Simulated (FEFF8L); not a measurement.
# Fine structure above the In K edge of InTe

InTe in the tetragonal space group I4/mcm; a = 8.618 Å and c = 7.201 Å. The EXAFS of one In site was computed with FEFF from the structure: scattering paths within 5.9 Å, amplitude factor 1. Left: the oscillations, weighted by k². Right: the size of their Fourier transform over k from 3 to 14.5 1/Å. Ticks at the foot mark the neighbours' distances.

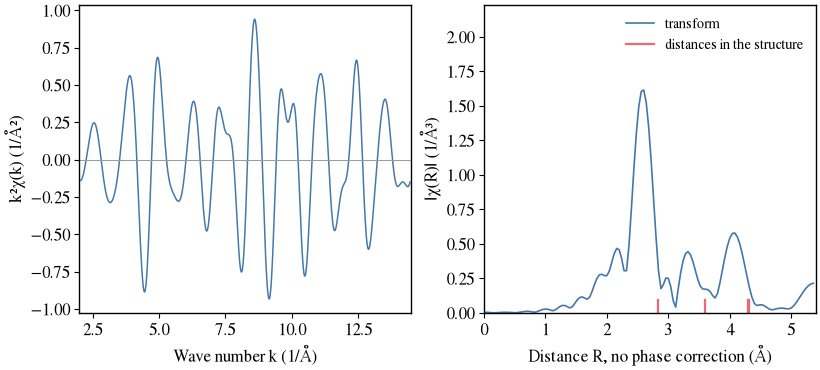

The nearest neighbours are four Te at 2.83 Å, two In at 3.60 Å, four Te at 4.30 Å and four In at 4.31 Å. The transform's peaks needn't stand at these distances: no phase correction is made, shells interfere, scattering over several neighbours adds peaks of its own, and a heavy neighbour alone can give two peaks. The crystal has two inequivalent In sites, over which a measurement averages. The highest peak lies at 2.58 Å. The curves are for 77 K; the thermal damping follows a Debye model with 150 K, an assumed value. One Debye temperature serves for all pairs, so stiff bonds are damped too much and soft ones too little. The cell comes from a calculation, not from diffraction.

Run time: 7.5 s on 1 thread of Arm Neoverse N1, shared host (FEFF8L, EXAFS paths, InTe, core hole full).
